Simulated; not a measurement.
# Run report: Si, geometry relaxation (part 1 of 3)

System: Si (Fd-3m, 2 atoms in the cell).
Method: DFT, PBE, plane waves, PAW, no spin polarisation.

The structure derives from a Materials Project entry. Some settings of this run were made unusual or wrong on purpose.

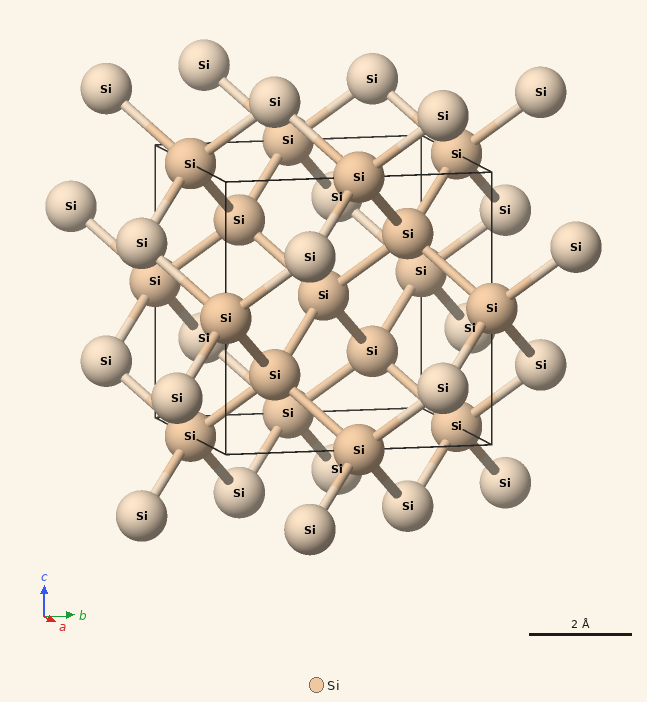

Figure 1. The structure as given in the input (ball-and-stick view of the cell 4 times as large as that of the calculation, set on its symmetry axes, seen slightly off an axis; neighbours outside the cell are drawn fainter). Near neighbours in the crystal (not all of them lie inside the picture): Si has 4 Si at 2.36 Å.

Input
```yaml
crystal:
  lattice:
    - [0.0, 2.72185119, 2.72185119]
    - [2.72185119, 0.0, 2.72185119]
    - [2.72185119, 2.72185119, 0.0]
  atoms:
    - { symbol: Si, position: [0.75, 0.75, 0.75] }
    - { symbol: Si, position: [0.5, 0.5, 0.5] }
basis:
  ecutwfc: 420
kpoints:
  mp_grid: { grid: [8, 8, 8] }
hamiltonian:
  xc: pbe
scf:
  occupations: { method: gaussian, width: 0.02 }
  mixing: { algorithm: anderson, beta: 0.001, ndim: 1 }
  max_iter: 75
output:
  forces: true
  eigenvalues: true
  stress: true
relax:
  adjacent_minimum: "off"
  f_tol: 0.005
  max_steps: 80
  cell: { stress_tol: 0.05 }
```

Run on 8 threads of Intel Xeon @ 2.90GHz (Ice Lake), 32 GiB of memory available, shared host.

Launched with:
```bash
dft run input.yaml --threads 8 --pin off --max-ram 20480MiB --backend cpu --events-out ev --progress --plain --runs-dir out
```

The program's output
```
The last accepted step is kept in [file] (removed where the run ends without a failure and the disk answers)
Engine: dft, x86_64-unknown-linux-gnu
Pseudopotentials: kind: paw
Pseudopotential: Si, paw, valence charge 4, recommended cutoff 420 eV (normal), Si.paw
Functional definition: PBE
  parameter kappa = 0.804
  parameter beta = 0.06672455060314922
  exchange = pbe_x(kappa = kappa, mu = beta*pi^2/3)
  correlation = pbe_c(beta = beta)
Crystal: 2 atoms, lattice volume = 40.330 Å³
Basis set: ecut = 420 eV, 749 PW (Γ), exchange–correlation on 54×54×54 points (8 copies of the dense FFT grid, shifted against one another)
Bands: 8, of which v1, the nominal top of the filled ones, is band 4 counted from 1 (3 counted from 0)
Symmetry: 48 space group operations
Space group: Fd-3m (ITA 227), of the structure as read, at distance tolerance 3.4e-5 Å
k-points: 29 of 512
Non-local potential: Si, projectors of the file, l = 0: 2, l = 1: 2, l = 2: 2
PAW form: soft (Blöchl's): semilocal exchange-correlation on the pseudo side does not see the compensation charge
PAW one-centre angular grid: Si, 110 points (default); XC on 64 Gauss nodes
Initial density: superposition of atomic densities (neutral atoms: chi_scale 0, normalization atom), corrected by the library's trained network
Initial wavefunctions: pseudopotential atomic-orbital guess
Functional: x = pbe(κ = 0.804, μ = 0.2195149727645171), c = pbe(β = 0.06672455060314922)
SCF iter   1: F=—  HF=-1271.613621 eV  |F-HF|=—  |Δ(HF+E_count)|=         —  Δρ=1.14e-3  dr2=2.88e-4  ethr=1.77e-3  ⟨swp⟩=6.2  Hψ=2108  notcnv=0
preconditioner: auto → Resta (q_TF=auto, 2.084 Å⁻¹)  ε∞=4.1  [insulator: Δε(μ)=0.625 eV  Ē_g=9.448 eV  σ=0.020 eV  W_gap=1.00  n_scr=8 (ndim 1)  ℏωp=16.5 eV  f_vac=0.000  D(μ)=0.00/eV (n_scr^D=0)  ε∞_Penn≈4.1]
SCF iter   2: F=—  HF=-1271.613880 eV  |F-HF|=—  |Δ(HF+E_count)|=   2.59e-4  Δρ=1.04e-3  dr2=2.35e-4  ethr=3.60e-6  ⟨swp⟩=2.1  Hψ=576  notcnv=0
SCF iter   3: F=—  HF=-1271.613879 eV  |F-HF|=—  |Δ(HF+E_count)|=   9.57e-7  Δρ=1.04e-3  dr2=2.34e-4  ethr=2.93e-6  ⟨swp⟩=1.0  Hψ=232  notcnv=0
SCF iter   4: F=—  HF=-1271.613880 eV  |F-HF|=—  |Δ(HF+E_count)|=   6.24e-7  Δρ=1.04e-3  dr2=2.33e-4  ethr=2.92e-6  ⟨swp⟩=1.0  Hψ=232  notcnv=0
SCF iter   5: F=—  HF=-1271.613880 eV  |F-HF|=—  |Δ(HF+E_count)|=   3.14e-7  Δρ=1.03e-3  dr2=2.33e-4  ethr=2.92e-6  ⟨swp⟩=1.0  Hψ=232  notcnv=0
SCF iter   6: F=—  HF=-1271.613880 eV  |F-HF|=—  |Δ(HF+E_count)|=   2.43e-7  Δρ=1.03e-3  dr2=2.33e-4  ethr=2.91e-6  ⟨swp⟩=1.0  Hψ=232  notcnv=0
SCF iter   7: F=—  HF=-1271.613880 eV  |F-HF|=—  |Δ(HF+E_count)|=   1.81e-7  Δρ=1.03e-3  dr2=2.32e-4  ethr=2.91e-6  ⟨swp⟩=1.0  Hψ=232  notcnv=0
SCF iter   8: F=—  HF=-1271.613880 eV  |F-HF|=—  |Δ(HF+E_count)|=   4.20e-7  Δρ=1.03e-3  dr2=2.32e-4  ethr=2.90e-6  ⟨swp⟩=1.0  Hψ=232  notcnv=0
SCF iter   9: F=—  HF=-1271.613882 eV  |F-HF|=—  |Δ(HF+E_count)|=   1.11e-6  Δρ=1.03e-3  dr2=2.31e-4  ethr=2.90e-6  ⟨swp⟩=1.0  Hψ=232  notcnv=0
SCF iter  10: F=—  HF=-1271.613882 eV  |F-HF|=—  |Δ(HF+E_count)|=   5.98e-7  Δρ=1.03e-3  dr2=2.31e-4  ethr=2.89e-6  ⟨swp⟩=1.0  Hψ=232  notcnv=0
SCF iter  11: F=—  HF=-1271.613882 eV  |F-HF|=—  |Δ(HF+E_count)|=   2.52e-7  Δρ=1.03e-3  dr2=2.31e-4  ethr=2.89e-6  ⟨swp⟩=1.0  Hψ=232  notcnv=0
SCF iter  12: F=—  HF=-1271.613883 eV  |F-HF|=—  |Δ(HF+E_count)|=   8.39e-7  Δρ=1.03e-3  dr2=2.30e-4  ethr=2.88e-6  ⟨swp⟩=1.0  Hψ=232  notcnv=0
SCF iter  13: F=—  HF=-1271.613884 eV  |F-HF|=—  |Δ(HF+E_count)|=   8.77e-7  Δρ=1.03e-3  dr2=2.30e-4  ethr=2.88e-6  ⟨swp⟩=1.0  Hψ=232  notcnv=0
SCF iter  14: F=—  HF=-1271.613885 eV  |F-HF|=—  |Δ(HF+E_count)|=   5.20e-7  Δρ=1.03e-3  dr2=2.30e-4  ethr=2.87e-6  ⟨swp⟩=1.0  Hψ=232  notcnv=0
SCF iter  15: F=—  HF=-1271.613885 eV  |F-HF|=—  |Δ(HF+E_count)|=   5.10e-7  Δρ=1.03e-3  dr2=2.29e-4  ethr=2.87e-6  ⟨swp⟩=1.0  Hψ=232  notcnv=0
SCF iter  16: F=—  HF=-1271.613886 eV  |F-HF|=—  |Δ(HF+E_count)|=   6.44e-7  Δρ=1.02e-3  dr2=2.29e-4  ethr=2.86e-6  ⟨swp⟩=1.0  Hψ=232  notcnv=0
SCF iter  17: F=—  HF=-1271.613886 eV  |F-HF|=—  |Δ(HF+E_count)|=   2.81e-7  Δρ=1.02e-3  dr2=2.28e-4  ethr=2.86e-6  ⟨swp⟩=1.0  Hψ=232  notcnv=0
SCF iter  18: F=—  HF=-1271.613886 eV  |F-HF|=—  |Δ(HF+E_count)|=   2.40e-7  Δρ=1.02e-3  dr2=2.28e-4  ethr=2.86e-6  ⟨swp⟩=1.0  Hψ=232  notcnv=0
SCF iter  19: F=—  HF=-1271.613887 eV  |F-HF|=—  |Δ(HF+E_count)|=   6.10e-7  Δρ=1.02e-3  dr2=2.28e-4  ethr=2.85e-6  ⟨swp⟩=1.0  Hψ=232  notcnv=0
SCF iter  20: F=—  HF=-1271.613888 eV  |F-HF|=—  |Δ(HF+E_count)|=   5.63e-7  Δρ=1.02e-3  dr2=2.27e-4  ethr=2.85e-6  ⟨swp⟩=1.0  Hψ=232  notcnv=0
SCF iter  21: F=—  HF=-1271.613888 eV  |F-HF|=—  |Δ(HF+E_count)|=   3.66e-7  Δρ=1.02e-3  dr2=2.27e-4  ethr=2.84e-6  ⟨swp⟩=1.0  Hψ=232  notcnv=0
SCF iter  22: F=—  HF=-1271.613888 eV  |F-HF|=—  |Δ(HF+E_count)|=   3.83e-7  Δρ=1.02e-3  dr2=2.27e-4  ethr=2.84e-6  ⟨swp⟩=1.0  Hψ=232  notcnv=0
SCF iter  23: F=—  HF=-1271.613888 eV  |F-HF|=—  |Δ(HF+E_count)|=   4.31e-7  Δρ=1.02e-3  dr2=2.26e-4  ethr=2.83e-6  ⟨swp⟩=1.0  Hψ=232  notcnv=0
SCF iter  24: F=—  HF=-1271.613888 eV  |F-HF|=—  |Δ(HF+E_count)|=   1.77e-7  Δρ=1.02e-3  dr2=2.26e-4  ethr=2.83e-6  ⟨swp⟩=1.0  Hψ=232  notcnv=0
SCF iter  25: F=—  HF=-1271.613884 eV  |F-HF|=—  |Δ(HF+E_count)|=   4.46e-6  Δρ=1.02e-3  dr2=2.25e-4  ethr=2.82e-6  ⟨swp⟩=1.0  Hψ=232  notcnv=0
SCF iter  26: F=—  HF=-1271.613883 eV  |F-HF|=—  |Δ(HF+E_count)|=   4.68e-7  Δρ=1.02e-3  dr2=2.25e-4  ethr=2.82e-6  ⟨swp⟩=1.0  Hψ=232  notcnv=0
SCF iter  27: F=—  HF=-1271.613883 eV  |F-HF|=—  |Δ(HF+E_count)|=   3.33e-7  Δρ=1.02e-3  dr2=2.25e-4  ethr=2.81e-6  ⟨swp⟩=1.0  Hψ=232  notcnv=0
SCF iter  28: F=—  HF=-1271.613883 eV  |F-HF|=—  |Δ(HF+E_count)|=   1.15e-7  Δρ=1.01e-3  dr2=2.24e-4  ethr=2.81e-6  ⟨swp⟩=1.0  Hψ=232  notcnv=0
SCF iter  29: F=—  HF=-1271.613882 eV  |F-HF|=—  |Δ(HF+E_count)|=   6.17e-7  Δρ=1.01e-3  dr2=2.24e-4  ethr=2.80e-6  ⟨swp⟩=1.0  Hψ=232  notcnv=0
SCF iter  30: F=—  HF=-1271.613882 eV  |F-HF|=—  |Δ(HF+E_count)|=   1.74e-8  Δρ=1.01e-3  dr2=2.24e-4  ethr=2.80e-6  ⟨swp⟩=1.0  Hψ=232  notcnv=0
SCF iter  31: F=—  HF=-1271.613884 eV  |F-HF|=—  |Δ(HF+E_count)|=   1.65e-6  Δρ=1.01e-3  dr2=2.23e-4  ethr=2.79e-6  ⟨swp⟩=1.0  Hψ=580  notcnv=0
Mixer restart at iter 31: flushing history
iteration 31: the SCF's residuals had fallen too slowly under its mixing. It goes on by minimising its free energy, and can end on another state than longer mixing would; under `scf.algorithm: density_mixing` no SCF does so, but by `scf.convergence.dm_fallback`
SCF iter  32: F=—  HF=-1271.614035 eV  |F-HF|=—  |Δ(HF+E_count)|=   1.52e-4  Δρ=4.52e-5  dr2=3.02e-7  ethr=2.79e-6  ⟨swp⟩=2.0  Hψ=2566  notcnv=0
SCF iter  33: F=-1271.614036 eV  HF=-1271.614036 eV  |F-HF|=4.59e-10  |Δ(HF+E_count)|=   8.48e-7  Δρ=3.00e-6  dr2=2.26e-9  ethr=1.25e-9  ⟨swp⟩=2.3  Hψ=824  notcnv=0
SCF iter  34: F=-1271.614036 eV  HF=-1271.614036 eV  |F-HF|=4.60e-10  |Δ(HF+E_count)|=  9.32e-12  Δρ=3.00e-6  dr2=2.26e-9  ethr=2.82e-11  ⟨swp⟩=1.1  Hψ=834  notcnv=0
SCF 1 converged in 34 iterations: F = -1271.614036 eV  dr2 = 2.26e-9
  greatest PAW one-centre occupation: 0.633 electrons in one spin orbital (limit 2), on the Si atom at site 1 (counted from 0), in its partial waves of l = 0
relax step   1: F+E_penalty+E_count = -1271.61403627 eV  Δ(F+E_penalty+E_count) = +0.000e0 eV  max|allowed force component| = 4.626e-18 eV/Å  Δτ_max = 0.0000 Å  P = +1.343 GPa  Ω = 40.330 Å³  (34 SCF iters, dr2 threshold 1.00e-7 eV, accepted)
Crystal: 2 atoms, lattice volume = 40.778 Å³
Basis set: ecut = 420 eV, 821 PW (Γ), exchange–correlation on 54×54×54 points (8 copies of the dense FFT grid, shifted against one another)
Initial density: handed on by an earlier stage of this run
Initial wavefunctions: those handed on with the density
iter 1 solved again at ethr=2.77e-6 eV; its pass at ethr=3.10e-3 eV (dr2=2.22e-4 eV) is discarded
SCF iter   1: F=—  HF=-1271.616352 eV  |F-HF|=—  |Δ(HF+E_count)|=         —  Δρ=6.32e-4  dr2=2.29e-4  ethr=2.77e-6  ⟨swp⟩=2.6  Hψ=2162  notcnv=0
preconditioner: auto → Resta (q_TF=auto, 2.080 Å⁻¹)  ε∞=4.1  [insulator: Δε(μ)=0.638 eV  Ē_g=9.393 eV  σ=0.020 eV  W_gap=1.00  n_scr=8 (ndim 1)  ℏωp=16.4 eV  f_vac=0.000  D(μ)=0.00/eV (n_scr^D=0)  ε∞_Penn≈4.1]
SCF iter   2: F=—  HF=-1271.616353 eV  |F-HF|=—  |Δ(HF+E_count)|=   5.26e-7  Δρ=6.34e-4  dr2=2.30e-4  ethr=2.77e-6  ⟨swp⟩=1.0  Hψ=232  notcnv=0
SCF iter   3: F=—  HF=-1271.616352 eV  |F-HF|=—  |Δ(HF+E_count)|=   6.65e-7  Δρ=6.34e-4  dr2=2.30e-4  ethr=2.77e-6  ⟨swp⟩=1.0  Hψ=232  notcnv=0
SCF iter   4: F=—  HF=-1271.616352 eV  |F-HF|=—  |Δ(HF+E_count)|=   4.00e-7  Δρ=6.33e-4  dr2=2.29e-4  ethr=2.77e-6  ⟨swp⟩=1.0  Hψ=232  notcnv=0
SCF iter   5: F=—  HF=-1271.616353 eV  |F-HF|=—  |Δ(HF+E_count)|=   5.74e-7  Δρ=6.33e-4  dr2=2.29e-4  ethr=2.77e-6  ⟨swp⟩=1.0  Hψ=232  notcnv=0
SCF iter   6: F=—  HF=-1271.616354 eV  |F-HF|=—  |Δ(HF+E_count)|=   7.82e-7  Δρ=6.32e-4  dr2=2.28e-4  ethr=2.77e-6  ⟨swp⟩=1.0  Hψ=232  notcnv=0
SCF iter   7: F=—  HF=-1271.616354 eV  |F-HF|=—  |Δ(HF+E_count)|=   1.46e-7  Δρ=6.32e-4  dr2=2.28e-4  ethr=2.77e-6  ⟨swp⟩=1.0  Hψ=232  notcnv=0
SCF iter   8: F=—  HF=-1271.616355 eV  |F-HF|=—  |Δ(HF+E_count)|=   8.10e-7  Δρ=6.31e-4  dr2=2.28e-4  ethr=2.77e-6  ⟨swp⟩=1.0  Hψ=232  notcnv=0
SCF iter   9: F=—  HF=-1271.616355 eV  |F-HF|=—  |Δ(HF+E_count)|=   2.35e-7  Δρ=6.31e-4  dr2=2.27e-4  ethr=2.77e-6  ⟨swp⟩=1.0  Hψ=232  notcnv=0
SCF iter  10: F=—  HF=-1271.616356 eV  |F-HF|=—  |Δ(HF+E_count)|=   1.05e-6  Δρ=6.30e-4  dr2=2.27e-4  ethr=2.77e-6  ⟨swp⟩=1.0  Hψ=232  notcnv=0
SCF iter  11: F=—  HF=-1271.616357 eV  |F-HF|=—  |Δ(HF+E_count)|=   9.15e-7  Δρ=6.30e-4  dr2=2.27e-4  ethr=2.77e-6  ⟨swp⟩=1.0  Hψ=232  notcnv=0
SCF iter  12: F=—  HF=-1271.616357 eV  |F-HF|=—  |Δ(HF+E_count)|=   3.58e-7  Δρ=6.29e-4  dr2=2.26e-4  ethr=2.77e-6  ⟨swp⟩=1.0  Hψ=232  notcnv=0
SCF iter  13: F=—  HF=-1271.616358 eV  |F-HF|=—  |Δ(HF+E_count)|=   6.60e-7  Δρ=6.28e-4  dr2=2.26e-4  ethr=2.77e-6  ⟨swp⟩=1.0  Hψ=232  notcnv=0
SCF iter  14: F=—  HF=-1271.616358 eV  |F-HF|=—  |Δ(HF+E_count)|=  2.62e-10  Δρ=6.28e-4  dr2=2.25e-4  ethr=2.77e-6  ⟨swp⟩=1.0  Hψ=232  notcnv=0
SCF iter  15: F=—  HF=-1271.616359 eV  |F-HF|=—  |Δ(HF+E_count)|=   7.71e-7  Δρ=6.27e-4  dr2=2.25e-4  ethr=2.77e-6  ⟨swp⟩=1.0  Hψ=232  notcnv=0
SCF iter  16: F=—  HF=-1271.616359 eV  |F-HF|=—  |Δ(HF+E_count)|=   3.04e-7  Δρ=6.27e-4  dr2=2.25e-4  ethr=2.77e-6  ⟨swp⟩=1.0  Hψ=232  notcnv=0
SCF iter  17: F=—  HF=-1271.616359 eV  |F-HF|=—  |Δ(HF+E_count)|=   1.12e-7  Δρ=6.26e-4  dr2=2.24e-4  ethr=2.77e-6  ⟨swp⟩=1.0  Hψ=232  notcnv=0
SCF iter  18: F=—  HF=-1271.616360 eV  |F-HF|=—  |Δ(HF+E_count)|=   1.04e-6  Δρ=6.26e-4  dr2=2.24e-4  ethr=2.77e-6  ⟨swp⟩=1.0  Hψ=232  notcnv=0
SCF iter  19: F=—  HF=-1271.616360 eV  |F-HF|=—  |Δ(HF+E_count)|=   6.56e-8  Δρ=6.25e-4  dr2=2.24e-4  ethr=2.77e-6  ⟨swp⟩=1.0  Hψ=232  notcnv=0
SCF iter  20: F=—  HF=-1271.616361 eV  |F-HF|=—  |Δ(HF+E_count)|=   7.60e-7  Δρ=6.25e-4  dr2=2.23e-4  ethr=2.77e-6  ⟨swp⟩=1.0  Hψ=232  notcnv=0
SCF iter  21: F=—  HF=-1271.616361 eV  |F-HF|=—  |Δ(HF+E_count)|=   2.92e-7  Δρ=6.24e-4  dr2=2.23e-4  ethr=2.77e-6  ⟨swp⟩=1.0  Hψ=232  notcnv=0
SCF iter  22: F=—  HF=-1271.616362 eV  |F-HF|=—  |Δ(HF+E_count)|=   7.58e-7  Δρ=6.24e-4  dr2=2.22e-4  ethr=2.77e-6  ⟨swp⟩=1.0  Hψ=232  notcnv=0
SCF iter  23: F=—  HF=-1271.616362 eV  |F-HF|=—  |Δ(HF+E_count)|=   6.54e-7  Δρ=6.23e-4  dr2=2.22e-4  ethr=2.77e-6  ⟨swp⟩=1.0  Hψ=232  notcnv=0
SCF iter  24: F=—  HF=-1271.616348 eV  |F-HF|=—  |Δ(HF+E_count)|=   1.43e-5  Δρ=6.22e-4  dr2=2.22e-4  ethr=2.77e-6  ⟨swp⟩=1.0  Hψ=232  notcnv=0
SCF iter  25: F=—  HF=-1271.616348 eV  |F-HF|=—  |Δ(HF+E_count)|=   2.91e-7  Δρ=6.22e-4  dr2=2.21e-4  ethr=2.77e-6  ⟨swp⟩=1.0  Hψ=232  notcnv=0
SCF iter  26: F=—  HF=-1271.616349 eV  |F-HF|=—  |Δ(HF+E_count)|=   3.53e-7  Δρ=6.21e-4  dr2=2.21e-4  ethr=2.77e-6  ⟨swp⟩=1.0  Hψ=232  notcnv=0
SCF iter  27: F=—  HF=-1271.616349 eV  |F-HF|=—  |Δ(HF+E_count)|=   6.94e-7  Δρ=6.21e-4  dr2=2.21e-4  ethr=2.76e-6  ⟨swp⟩=1.0  Hψ=232  notcnv=0
SCF iter  28: F=—  HF=-1271.616349 eV  |F-HF|=—  |Δ(HF+E_count)|=   2.25e-7  Δρ=6.20e-4  dr2=2.20e-4  ethr=2.76e-6  ⟨swp⟩=1.0  Hψ=232  notcnv=0
SCF iter  29: F=—  HF=-1271.616350 eV  |F-HF|=—  |Δ(HF+E_count)|=   9.05e-7  Δρ=6.20e-4  dr2=2.20e-4  ethr=2.75e-6  ⟨swp⟩=1.0  Hψ=232  notcnv=0
SCF iter  30: F=—  HF=-1271.616351 eV  |F-HF|=—  |Δ(HF+E_count)|=   6.11e-7  Δρ=6.19e-4  dr2=2.20e-4  ethr=2.75e-6  ⟨swp⟩=1.0  Hψ=232  notcnv=0
SCF iter  31: F=—  HF=-1271.616351 eV  |F-HF|=—  |Δ(HF+E_count)|=   2.33e-7  Δρ=6.19e-4  dr2=2.19e-4  ethr=2.74e-6  ⟨swp⟩=1.0  Hψ=232  notcnv=0
SCF iter  32: F=—  HF=-1271.616345 eV  |F-HF|=—  |Δ(HF+E_count)|=   6.43e-6  Δρ=6.18e-4  dr2=2.19e-4  ethr=2.74e-6  ⟨swp⟩=1.0  Hψ=580  notcnv=0
Mixer restart at iter 32: flushing history
iteration 32: the SCF's residuals had fallen too slowly under its mixing. It goes on by minimising its free energy, and can end on another state than longer mixing would; under `scf.algorithm: density_mixing` no SCF does so, but by `scf.convergence.dm_fallback`
SCF iter  33: F=—  HF=-1271.616287 eV  |F-HF|=—  |Δ(HF+E_count)|=   5.83e-5  Δρ=1.13e-4  dr2=6.84e-6  ethr=2.74e-6  ⟨swp⟩=2.2  Hψ=2711  notcnv=0
SCF iter  34: F=-1271.616284 eV  HF=-1271.616284 eV  |F-HF|=1.79e-8  |Δ(HF+E_count)|=   2.47e-6  Δρ=5.75e-6  dr2=1.06e-8  ethr=2.50e-9  ⟨swp⟩=4.0  Hψ=1072  notcnv=0
SCF iter  35: F=-1271.616284 eV  HF=-1271.616284 eV  |F-HF|=1.79e-8  |Δ(HF+E_count)|=  6.66e-11  Δρ=5.75e-6  dr2=1.06e-8  ethr=1.32e-10  ⟨swp⟩=1.7  Hψ=846  notcnv=0
SCF 2 converged in 35 iterations: F = -1271.616284 eV  dr2 = 1.06e-8
relax step   2: F+E_penalty+E_count = -1271.61628406 eV  Δ(F+E_penalty+E_count) = -2.248e-3 eV  max|allowed force component| = 4.857e-17 eV/Å  Δτ_max = 0.0000 Å  P = +0.318 GPa  Ω = 40.778 Å³  energy of the carried Pulay correction = -6.220e-5 eV  (35 SCF iters, dr2 threshold 2.00e-7 eV, accepted)
Crystal: 2 atoms, lattice volume = 40.919 Å³
iter 1 solved again at ethr=2.69e-7 eV; its pass at ethr=3.10e-3 eV (dr2=2.15e-5 eV) is discarded
```

The run behind this (2 atoms in its input) needed 2 s of wall time on 8 threads of Intel Xeon Platinum 8375C (Ice Lake). The machine was shared, so the time is rough. The program was a development build.
